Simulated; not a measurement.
# AlN: random displacements

The task, for AlN: compute energies and forces of randomly disturbed cells.

Method: DFT PBE, scalar-relativistic, plane waves, PAW.

1 further run of the same task is left out (set aside as unsound or not needed).

### 1 The system as given

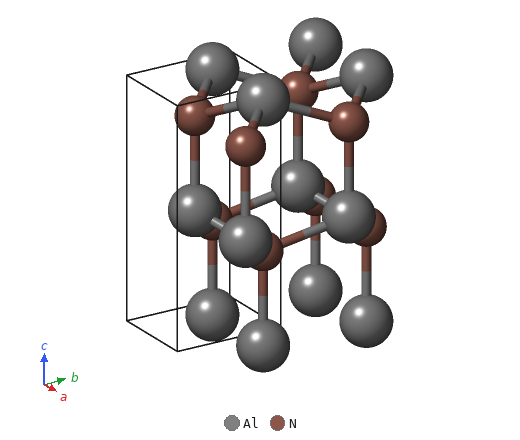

Start, viewed slightly off an axis; aluminium grey, nitrogen brown. 2×2×1 cells are drawn. Atoms on the faces are drawn again on the opposite ones.

Structure file:

```
Al N
1.0
     3.11100    0.00000    0.00000
    -1.55550    2.69421    0.00000
     0.00000    0.00000    4.97800
Al N
2 2
Direct
  0.33333 0.66667 0.00000
  0.66667 0.33333 0.50000
  0.33333 0.66667 0.38500
  0.66667 0.33333 0.88500
```

The cell is taken as given, not relaxed at this level.

### 2 The reference cell

Reference values: F = -1848.4944 eV; pressure 4.05 GPa; largest force 0.180 eV/Å; gap on the mesh 4.15 eV. It was computed beforehand with the settings of the runs below.

### 3 The scan: random displacements

All atoms are moved at random with no net shift, in some cells together with a random strain.

### 4 rms move = 0.129 Å

input.yaml reads:

```yaml
crystal:
  lattice:
    - [3.1041845283, -0.0248124082, 0.0298847953]
    - [-1.57358044, 2.7207912357, -0.0087609448]
    - [0.0478194818, 0.0114212729, 5.0256071968]
  atoms:
    - { symbol: Al, position: [0.3640855701, 0.663977492, -0.0142188378] }
    - { symbol: Al, position: [0.6897930255, 0.3396451719, 0.5019518015] }
    - { symbol: "N", position: [0.3262765779, 0.6654299239, 0.4132688771] }
    - { symbol: "N", position: [0.6198448265, 0.3309474123, 0.8689981592] }
basis:
  ecutwfc: 420
kpoints:
  mp_grid: { grid: [12, 12, 6] }
hamiltonian:
  xc: pbe
scf:
  occupations: { method: gaussian, width: 0.05 }
output:
  forces: true
  stress: true
  eigenvalues: true
  write_density: true
  write_potential: true
  elf: true
  volumetric_format: npy
```

Launch:

```console
> dft run input.yaml --threads 2 --pin off --max-ram 5120MiB --backend cpu --events-out ev --progress --plain --runs-dir out
```

The log of the run (excerpt; [...] marks lines left out):

```text
Warning: RAYON_NUM_THREADS=2 ignored (pool sized by the plan → 2); use --threads N
[...]
Pseudopotentials: kind: paw
Pseudopotential: Al, paw, valence charge 3, recommended cutoff 420 eV (normal), Al.paw
Pseudopotential: N, paw, valence charge 5, recommended cutoff 420 eV (normal), N.paw
Functional definition: PBE
[...]
Crystal: 4 atoms, lattice volume = 42.245 Å³
Basis set: ecut = 420 eV, 819 PW (Γ), exchange–correlation on 48×48×72 points (8 copies of the dense FFT grid, shifted against one another)
Bands: 12, of which v1, the nominal top of the filled ones, is band 8 counted from 1 (7 counted from 0)
Symmetry: 1 space group operations
Space group: P1 (ITA 1), of the structure as read, at distance tolerance 3.5e-5 Å
k-points: 436 of 864 (time reversal used)
[...]
SCF iter   1: F=—  HF=-1847.591211 eV  |F-HF|=—  |Δ(HF+E_count)|=         —  Δρ=1.32e-3  dr2=4.07e-4  ethr=1.77e-3  ⟨swp⟩=5.6  Hψ=34532  notcnv=0
[...]
SCF iter   6: F=-1847.591605 eV  HF=-1847.591605 eV  |F-HF|=1.62e-9  |Δ(HF+E_count)|=   3.44e-8  Δρ=2.23e-6  dr2=9.27e-10  ethr=1.59e-10  ⟨swp⟩=4.9  Hψ=27380  notcnv=0
[...]
SCF converged after 6 iterations
Free energy (F): -1847.591605 eV
[...]
E sigma→0 (E₀):  -1847.591605 eV
Fermi energy:    9.058582 eV
[...]
--- Forces (eV/Å), atoms counted from 1 ---
  atom   1  Al    -3.86289471     1.64425191     1.77059963
  atom   2  Al    -2.17364713    -0.83524279    -0.06213447
  atom   3  N      2.13220781     0.82367114    -2.79160567
  atom   4  N      3.90434473    -1.63267887     1.08310670
[...]
--- Stress (GPa, compression-positive) ---
       17.695876      -2.866868      -9.955110
       -2.866982       8.570246       1.904837
       -9.955063       1.904837       1.942720
  P = ⅓ Tr σ = 9.4029 GPa (94.029 kbar)
--- Band table (eV; the first three rows and the last of 436) ---
  k-point 0: bands = ["-8.1685", "-5.9959", "1.1535", "5.6099", "6.2029", "6.7545", "6.8624", "7.2405", "10.8767", "13.6846", "17.0985", "17.9011"]
[...]
```

Run time: 12 s. Hardware: 2 threads of Arm Neoverse V2, shared host; peak memory 0.53 GiB.

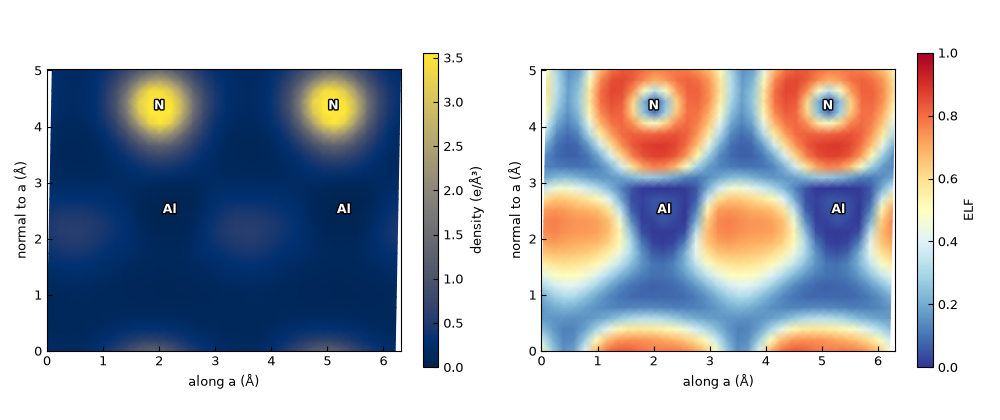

Density (left) and ELF (right) in a lattice plane of the grid's cell (edges 3.10 and 5.03 Å, at 0.331 of the third edge), which holds Al and N. Only atoms in the plane are labelled. Both are smooth fields of the valence electrons: close to the nuclei they are not physical.

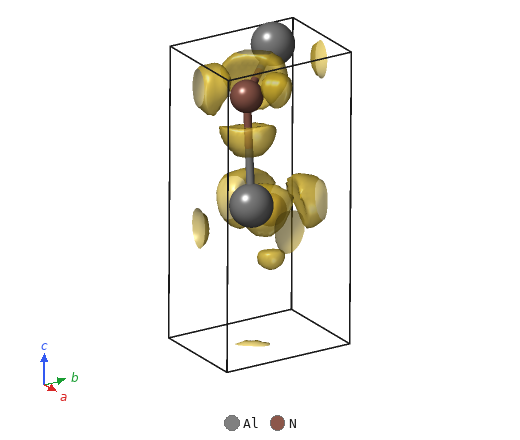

Surface of ELF = 0.83, drawn in one cell.

The highest ELF values outside the cores: 0.89 on the N–Al line, 0.7 Å from N.

### 5 Changing settings: preconditioner kerker

input.yaml: that of step 4 with these lines changed.

```diff
@@ -18,9 +18,6 @@
   occupations: { method: gaussian, width: 0.05 }
+  mixing: { preconditioner: kerker }
 output:
   forces: true
+  eigenvalues: true
   stress: true
-  eigenvalues: true
-  write_density: true
-  write_potential: true
-  elf: true
-  volumetric_format: npy
```

Launch:

```console
> dft run input.yaml --threads 2 --pin off --max-ram 5120MiB --backend cpu --events-out ev --progress --plain --runs-dir out
```

The log of the run (excerpt; [...] marks lines left out):

```text
Warning: RAYON_NUM_THREADS=2 ignored (pool sized by the plan → 2); use --threads N
[...]
[... 4 set-up lines as earlier in the session ...]
[...]
Crystal: 4 atoms, lattice volume = 42.245 Å³
Basis set: ecut = 420 eV, 819 PW (Γ), exchange–correlation on 48×48×72 points (8 copies of the dense FFT grid, shifted against one another)
Bands: 12, of which v1, the nominal top of the filled ones, is band 8 counted from 1 (7 counted from 0)
[... 2 set-up lines as earlier in the session ...]
k-points: 436 of 864 (time reversal used)
[...]
SCF iter   1: F=—  HF=-1847.591211 eV  |F-HF|=—  |Δ(HF+E_count)|=         —  Δρ=1.32e-3  dr2=4.07e-4  ethr=1.77e-3  ⟨swp⟩=5.6  Hψ=34532  notcnv=0
[...]
SCF iter   7: F=-1847.591605 eV  HF=-1847.591605 eV  |F-HF|=4.76e-9  |Δ(HF+E_count)|=   3.55e-8  Δρ=3.21e-6  dr2=7.66e-9  ethr=6.25e-10  ⟨swp⟩=4.0  Hψ=16845  notcnv=0
[...]
SCF converged after 7 iterations
Free energy (F): -1847.591605 eV
[...]
E sigma→0 (E₀):  -1847.591605 eV
Fermi energy:    9.058600 eV
[...]
--- Forces (eV/Å), atoms counted from 1 ---
  atom   1  Al    -3.86292575     1.64426555     1.77060243
  atom   2  Al    -2.17364907    -0.83524485    -0.06210440
  atom   3  N      2.13220668     0.82367177    -2.79162800
  atom   4  N      3.90435887    -1.63268752     1.08310292
[...]
--- Stress (GPa, compression-positive) ---
       17.696097      -2.866982      -9.955191
       -2.867097       8.570483       1.904840
       -9.955144       1.904840       1.942872
  P = ⅓ Tr σ = 9.4032 GPa (94.032 kbar)
--- Band table (eV; the first three rows and the last of 436) ---
  k-point 0: bands = ["-8.1685", "-5.9959", "1.1535", "5.6099", "6.2029", "6.7545", "6.8625", "7.2405", "10.8767", "13.6846", "17.0985", "17.9011"]
[...]
```

Run time: 8.6 s. Hardware: 2 threads of Arm Neoverse V2, shared host; peak memory 0.52 GiB.

| run | ending | energy change | pressure (GPa) | gap (eV) | force (eV/Å) | cycles | time |
| --- | --- | --- | --- | --- | --- | --- | --- |
| step 4 | converged | 0 | 9.4 | 3.64 | 4.56 | 6 | 12 s |
| variant | converged | 0.0 meV/atom | 9.4 | 3.64 | 4.56 | 7 | 8.6 s |

Same state: the changed mixing leaves the energy within 0.5 meV/atom.

### 6 rms move = 0.395 Å

input.yaml reads:

```yaml
crystal:
  lattice:
    - [3.1110021516, 0.0, 0.0]
    - [-1.5555010758, 2.6942068945, 0.0]
    - [0.0, 0.0, 4.978]
  atoms:
    - { symbol: Al, position: [0.3306922494, 0.6043827391, -0.0030736641] }
    - { symbol: Al, position: [0.808328788, 0.3407807157, 0.4364620167] }
    - { symbol: "N", position: [0.1987746289, 0.7016072414, 0.4029338575] }
    - { symbol: "N", position: [0.6622043337, 0.3532293038, 0.93367779] }
basis:
  ecutwfc: 420
kpoints:
  mp_grid: { grid: [12, 12, 6] }
hamiltonian:
  xc: pbe
scf:
  occupations: { method: gaussian, width: 0.05 }
output:
  forces: true
  stress: true
  eigenvalues: true
```

Launch:

```console
> dft run input.yaml --threads 2 --pin off --max-ram 5120MiB --backend cpu --events-out ev --progress --plain --runs-dir out
```

The log of the run (excerpt; [...] marks lines left out):

```text
[...]
SCF converged after 7 iterations
Free energy (F): -1833.043453 eV
[...]
E sigma→0 (E₀):  -1833.043453 eV
Fermi energy:    8.838027 eV
[...]
--- Forces (eV/Å), atoms counted from 1 ---
  atom   1  Al    -6.25500631     4.74430341     0.68452576
  atom   2  Al   -39.23876201   -56.62810503    10.88527532
  atom   3  N     39.62499423    56.22070912    -9.78180760
  atom   4  N      5.86874900    -4.33691667    -1.78802620
[...]
--- Stress (GPa, compression-positive) ---
      122.622614     129.962808     -25.395816
      129.962678     206.778262     -34.726478
      -25.395677     -34.726260       6.905814
  P = ⅓ Tr σ = 112.1022 GPa (1121.022 kbar)
--- Band table (eV; the first three rows and the last of 436) ---
  k-point 0: bands = ["-8.1646", "-5.9472", "1.3269", "5.7074", "5.9367", "6.2784", "7.2063", "7.5162", "10.1599", "13.4659", "16.5412", "17.8361"]
[...]
```

Run time: 11 s. Hardware: 2 threads of Arm Neoverse V2, shared host; peak memory 0.52 GiB.

### 7 At rms move = 0.133 Å

input.yaml reads:

```yaml
crystal:
  lattice:
    - [3.10778219, 0.0378910296, 0.0109815691]
    - [-1.5210765007, 2.6732352869, -0.0024300343]
    - [0.0175719103, 0.0056552504, 4.922919729]
  atoms:
    - { symbol: Al, position: [0.3766353217, 0.6936634721, 0.0060680606] }
    - { symbol: Al, position: [0.6751581708, 0.3546157687, 0.4832379847] }
    - { symbol: "N", position: [0.3362422963, 0.6315820527, 0.37832233] }
    - { symbol: "N", position: [0.6119642112, 0.3201387064, 0.9023716247] }
basis:
  ecutwfc: 420
kpoints:
  mp_grid: { grid: [12, 12, 6] }
hamiltonian:
  xc: pbe
scf:
  occupations: { method: gaussian, width: 0.05 }
output:
  forces: true
  stress: true
  eigenvalues: true
```

Launch:

```console
> dft run input.yaml --threads 2 --pin off --max-ram 5120MiB --backend cpu --events-out ev --progress --plain --runs-dir out
```

The log of the run (excerpt; [...] marks lines left out):

```text
[...]
SCF converged after 6 iterations
Free energy (F): -1847.466811 eV
[...]
E sigma→0 (E₀):  -1847.466811 eV
Fermi energy:    9.540238 eV
[...]
--- Forces (eV/Å), atoms counted from 1 ---
  atom   1  Al    -3.16550653    -0.48795746    -0.06359459
  atom   2  Al     1.97604943    -2.20562555     2.13410755
  atom   3  N     -2.37082705     2.33978697     0.54494782
  atom   4  N      3.56028689     0.35380413    -2.61546325
[...]
--- Stress (GPa, compression-positive) ---
       23.454731     -20.520336      -0.898713
      -20.520272      15.932488      -2.189779
       -0.898674      -2.189891       9.386226
  P = ⅓ Tr σ = 16.2578 GPa (162.578 kbar)
--- Band table (eV; the first three rows and the last of 436) ---
  k-point 0: bands = ["-8.0822", "-5.7378", "1.3249", "5.7742", "6.2755", "6.7970", "7.3287", "7.6510", "11.4295", "13.9686", "17.5630", "18.4228"]
[...]
```

It took 9.1 s on 2 threads of Arm Neoverse V2, shared host; peak memory 0.55 GiB.

### 8 Changing settings: mp_grid.shift [0.5, 0.5, 0.5]

input.yaml: that of step 7 with these lines changed.

```diff
@@ -13,3 +13,3 @@
 kpoints:
-  mp_grid: { grid: [12, 12, 6] }
+  mp_grid: { grid: [12, 12, 6], shift: [0.5, 0.5, 0.5] }
 hamiltonian:
@@ -20,3 +20,3 @@
   forces: true
+  eigenvalues: true
   stress: true
-  eigenvalues: true
```

Launch:

```console
> dft run input.yaml --threads 2 --pin off --max-ram 5120MiB --backend cpu --events-out ev --progress --plain --runs-dir out
```

The log of the run (excerpt; [...] marks lines left out):

```text
Warning: RAYON_NUM_THREADS=2 ignored (pool sized by the plan → 2); use --threads N
[...]
[... 4 set-up lines as earlier in the session ...]
[...]
Crystal: 4 atoms, lattice volume = 41.182 Å³
Basis set: ecut = 420 eV, 801 PW (Γ), exchange–correlation on 48×48×72 points (8 copies of the dense FFT grid, shifted against one another)
Bands: 12, of which v1, the nominal top of the filled ones, is band 8 counted from 1 (7 counted from 0)
[... 2 set-up lines as earlier in the session ...]
k-points: 432 of 864 (time reversal used)
[...]
SCF iter   1: F=—  HF=-1847.466282 eV  |F-HF|=—  |Δ(HF+E_count)|=         —  Δρ=1.48e-3  dr2=6.50e-4  ethr=1.77e-3  ⟨swp⟩=5.6  Hψ=34236  notcnv=0
[...]
SCF iter   6: F=-1847.466798 eV  HF=-1847.466798 eV  |F-HF|=1.29e-9  |Δ(HF+E_count)|=   2.40e-8  Δρ=2.21e-6  dr2=8.71e-10  ethr=1.97e-10  ⟨swp⟩=2.0  Hψ=16768  notcnv=0
[...]
SCF converged after 6 iterations
Free energy (F): -1847.466798 eV
[...]
E sigma→0 (E₀):  -1847.466798 eV
Fermi energy:    9.613843 eV
[...]
--- Forces (eV/Å), atoms counted from 1 ---
  atom   1  Al    -3.16548491    -0.48795217    -0.06361276
  atom   2  Al     1.97605514    -2.20564005     2.13410166
  atom   3  N     -2.37083889     2.33979034     0.54491874
  atom   4  N      3.56027106     0.35380951    -2.61540984
[...]
--- Stress (GPa, compression-positive) ---
       23.454376     -20.520263      -0.898780
      -20.520198      15.932140      -2.189866
       -0.898741      -2.189979       9.386409
  P = ⅓ Tr σ = 16.2576 GPa (162.576 kbar)
--- Band table (eV; the first three rows and the last of 432) ---
  k-point 0: bands = ["-7.9949", "-5.7518", "1.4899", "5.6444", "6.0457", "6.6602", "7.1964", "7.3695", "11.9163", "14.2687", "17.1640", "17.9724"]
[...]
```

Run time: 8 s. Hardware: 2 threads of Arm Neoverse V2, shared host; peak memory 0.53 GiB.

| run | ending | energy change | pressure (GPa) | gap (eV) | force (eV/Å) | cycles | time |
| --- | --- | --- | --- | --- | --- | --- | --- |
| step 7 | converged | 0 | 16.3 | 3.78 | 4.43 | 6 | 9.1 s |
| variant | converged | 0.0 meV/atom | 16.3 | 4.07 | 4.43 | 6 | 8 s |

Changing the k-point mesh moves the energy by 0.0 meV/atom, and the gap on the mesh goes from 3.78 to 4.07 eV. Sampling errors of the energy have no fixed sign. A gap read on a mesh depends on which points the mesh holds, and a coarse mesh shifts the density too.

### 9 rms move = 0.201 Å

input.yaml reads:

```yaml
crystal:
  lattice:
    - [3.1110021516, 0.0, 0.0]
    - [-1.5555010758, 2.6942068945, 0.0]
    - [0.0, 0.0, 4.978]
  atoms:
    - { symbol: Al, position: [0.2975134465, 0.6410598885, -0.0475936351] }
    - { symbol: Al, position: [0.6935031174, 0.3592081768, 0.4885561274] }
    - { symbol: "N", position: [0.3661637985, 0.7133904999, 0.4288797804] }
    - { symbol: "N", position: [0.6428196376, 0.2863414348, 0.9001577274] }
basis:
  ecutwfc: 420
kpoints:
  mp_grid: { grid: [12, 12, 6] }
hamiltonian:
  xc: pbe
scf:
  occupations: { method: gaussian, width: 0.05 }
output:
  forces: true
  stress: true
  eigenvalues: true
```

Launch:

```console
> dft run input.yaml --threads 2 --pin off --max-ram 5120MiB --backend cpu --events-out ev --progress --plain --runs-dir out
```

The log of the run (excerpt; [...] marks lines left out):

```text
[...]
SCF converged after 6 iterations
Free energy (F): -1847.545126 eV
[...]
E sigma→0 (E₀):  -1847.545126 eV
Fermi energy:    9.570657 eV
[...]
--- Forces (eV/Å), atoms counted from 1 ---
  atom   1  Al     1.50674526    -0.92340143     1.67344082
  atom   2  Al    -0.41741361     0.96817423     0.55189669
  atom   3  N      0.06640828    -1.94745124    -1.56956268
  atom   4  N     -1.15574200     1.90267929    -0.65579104
[...]
--- Stress (GPa, compression-positive) ---
       10.094498       4.787753       1.329561
        4.787600      28.475125       2.466951
        1.329551       2.466897      -3.498058
  P = ⅓ Tr σ = 11.6905 GPa (116.905 kbar)
--- Band table (eV; the first three rows and the last of 436) ---
  k-point 0: bands = ["-8.1679", "-5.9179", "1.4969", "5.5094", "5.9822", "6.5459", "6.6940", "8.0160", "11.1253", "14.1207", "17.5187", "17.7883"]
[...]
```

It took 8.4 s on 2 threads of Arm Neoverse V2, shared host; peak memory 0.53 GiB.

### 10 Changed: mp_grid.grid [10, 10, 5], xc rpbe, ecutwfc left out

input.yaml: that of step 9 with these lines changed.

```diff
@@ -10,8 +10,6 @@
     - { symbol: "N", position: [0.6428196376, 0.2863414348, 0.9001577274] }
-basis:
-  ecutwfc: 420
 kpoints:
-  mp_grid: { grid: [12, 12, 6] }
+  mp_grid: { grid: [10, 10, 5] }
 hamiltonian:
-  xc: pbe
+  xc: rpbe
 scf:
@@ -20,3 +18,3 @@
   forces: true
+  eigenvalues: true
   stress: true
-  eigenvalues: true
```

Launch:

```console
> dft run input.yaml --threads 2 --pin off --max-ram 5120MiB --backend cpu --events-out ev --progress --plain --runs-dir out
```

The log of the run (excerpt; [...] marks lines left out):

```text
Warning: RAYON_NUM_THREADS=2 ignored (pool sized by the plan → 2); use --threads N
[...]
[... 3 set-up lines as earlier in the session ...]
Functional definition: RPBE
[...]
Crystal: 4 atoms, lattice volume = 41.724 Å³
Basis set: ecut = 420 eV, 809 PW (Γ), exchange–correlation on 48×48×72 points (8 copies of the dense FFT grid, shifted against one another)
Bands: 12, of which v1, the nominal top of the filled ones, is band 8 counted from 1 (7 counted from 0)
[... 2 set-up lines as earlier in the session ...]
k-points: 252 of 500 (time reversal used)
[...]
SCF iter   1: F=—  HF=-1856.254066 eV  |F-HF|=—  |Δ(HF+E_count)|=         —  Δρ=3.11e-3  dr2=3.52e-3  ethr=1.77e-3  ⟨swp⟩=5.6  Hψ=19914  notcnv=0
[...]
SCF iter   6: F=-1856.253809 eV  HF=-1856.253809 eV  |F-HF|=5.35e-9  |Δ(HF+E_count)|=   3.00e-7  Δρ=2.85e-6  dr2=2.35e-9  ethr=6.25e-10  ⟨swp⟩=5.0  Hψ=15350  notcnv=0
[...]
SCF converged after 6 iterations
Free energy (F): -1856.253809 eV
[...]
E sigma→0 (E₀):  -1856.253809 eV
Fermi energy:    9.713944 eV
[...]
--- Forces (eV/Å), atoms counted from 1 ---
  atom   1  Al     1.53012056    -0.94253812     1.70425206
  atom   2  Al    -0.42303308     0.99127014     0.55020407
  atom   3  N      0.07074701    -1.97281185    -1.62365475
  atom   4  N     -1.17783675     1.92408165    -0.63084180
[...]
--- Stress (GPa, compression-positive) ---
       14.085248       4.950570       1.354694
        4.950373      32.964123       2.467918
        1.354680       2.467848      -0.866519
  P = ⅓ Tr σ = 15.3943 GPa (153.943 kbar)
--- Band table (eV; the first three rows and the last of 252) ---
  k-point 0: bands = ["-8.0931", "-5.8651", "1.6381", "5.6341", "6.1055", "6.6712", "6.8185", "8.1408", "11.2871", "14.3396", "17.7247", "17.9988"]
[...]
```

Run time: 5.1 s. Hardware: 2 threads of Arm Neoverse V2, shared host; peak memory 0.43 GiB.

| run | ending | energy change | pressure (GPa) | gap (eV) | force (eV/Å) | cycles | time |
| --- | --- | --- | --- | --- | --- | --- | --- |
| step 9 | converged | - | 11.7 | 3.11 | 2.50 | 6 | 8.4 s |
| variant | converged | not comparable | 15.4 | 3.15 | 2.56 | 6 | 5.1 s |

A change of functional puts the total energy on another scale; the pressure goes from 11.7 to 15.4 GPa, the gap on the mesh goes from 3.11 to 3.15 eV and the largest force goes from 2.50 to 2.56 eV/Å. The k-point mesh changed too. Cost: 5.1 s against 8.4 s.

(Part 1 of 2 ends here.)
